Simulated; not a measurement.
# Neighbours in EuNi₂Ge₂, shell by shell

EuNi₂Ge₂, tetragonal, space group I4/mmm (No. 139), with a = 4.012 Å and c = 9.775 Å. The picture shows the structure after relaxing cell and atoms with PBEsol with D3(BJ) dispersion.

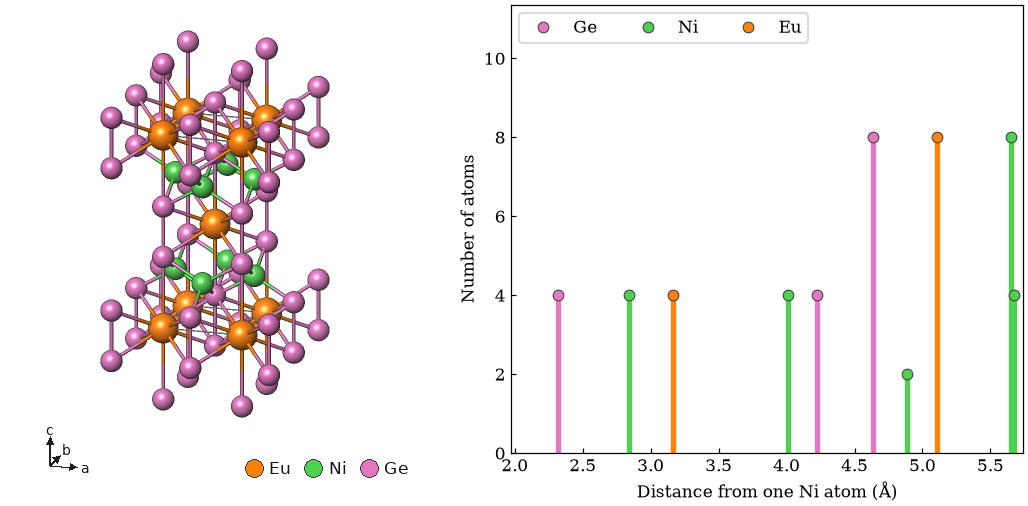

Counting outward from one Ni, the atoms come in shells: 4 Ge at 2.32 Å, 4 Ni at 2.84 Å, 4 Eu at 3.16 Å and 4 Ni at 4.01 Å. These are the distances at which a pair distribution function of the crystal peaks. The nearest other Ni atoms lie 2.84 Å away, 1.22 times as far as the first shell.

| distance (Å) | element | atoms |
| --- | --- | --- |
| 2.321 | Ge | 4 |
| 2.837 | Ni | 4 |
| 3.162 | Eu | 4 |
| 4.012 | Ni | 4 |
| 4.227 | Ge | 4 |
| 4.635 | Ge | 8 |
| 4.887 | Ni | 2 |
| 5.108 | Eu | 8 |
| 5.651 | Ni | 8 |
| 5.674 | Ni | 4 |

Cost of the run (cell relaxation, PBEsol+D3(BJ), spin-polarised, EuNi2Ge2, 5 atoms, k-mesh 10×10×10, cutoff 420 eV): 62 s of wall time on 8 threads of Arm Neoverse V2, shared host.
